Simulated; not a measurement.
# Ga_Ba in BaBr₂: formation energy and charge states

Ga on a Ba site (Ga_Ba) in BaBr₂ (Pnma), in a supercell of 48 atoms, by PBEsol. Formation energies are given with chemical potentials of the pure elements. For Ba that is the Ba-rich limit. Other conditions shift all charge states alike, by an amount that depends on the compounds of Ga too. The solid line is the lowest formation energy, dotted lines continue each charge state, and the slope is the charge.

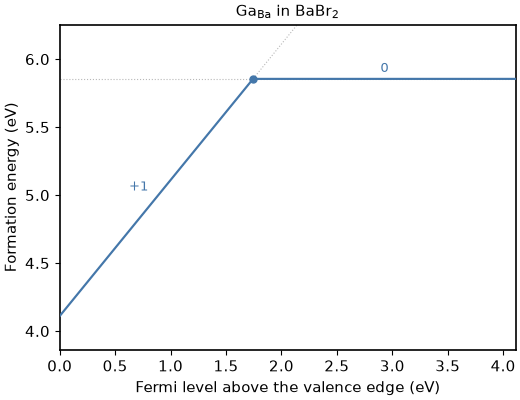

From the valence edge to the conduction edge the lowest charge state goes +1 → 0. The transition level is ε(+1/0) = 1.74 eV above the valence edge.

Charge states from +1 to 0 were run. The gap of 4.11 eV is that of PBEsol, which is as a rule too small; with a hybrid functional levels can move by an eV or more too. Ga is taken from the pure element. If one of its compounds is more stable under these conditions, the defect costs more, by the same amount in every charge state. The host's structure is taken as given; whether BaBr₂ has it at room conditions isn't tested.

Unless a measurement is named, the values are calculated.

Measured cost of this study's runs, whether or not they are used above, all on 4 threads of Arm Neoverse V1, shared host:

| run | level | formula | atoms | charge | k-mesh | cutoff | wall time |
| --- | --- | --- | --- | --- | --- | --- | --- |
| cell relaxation | PBEsol | BaBr2 | 12 | 0 | 4×6×3 | 420 eV | 56 s |
| DFPT phonons | PBEsol | BaBr2 | 12 | 0 | 3×5×3 | 420 eV | 6.2 min |
| relaxation of atoms | PBEsol, spin-polarised | Ba15GaBr32 | 48 | 0 | 1×1×1 | 420 eV | 8.2 min |
| relaxation of atoms | PBEsol | Ba15GaBr32 | 48 | +1 | 1×1×1 | 420 eV | 5.5 min |
| relaxation of atoms | PBEsol | BaBr2 | 24 | 0 | 2×1×1 | 420 eV | 9.2 s |
| SCF and fields at the nuclei, from a saved state | PBEsol, spin-polarised | Ba15GaBr32 | 48 | 0 | 1×1×1 | 420 eV | 48 s |
| SCF, from a saved state | PBEsol | Ba15GaBr32 | 48 | +1 | 1×1×1 | 420 eV | 21 s |
| SCF and bands | PBEsol | BaBr2 | 24 | 0 | 2×1×1 | 420 eV | 16 min |
| place-levels (post-processing) | PBEsol | Ba15GaBr32 | 48 | 0 | – | – | 0.14 s |

Each time is that of one step. Some steps read the files of earlier runs, which need not all be listed here.
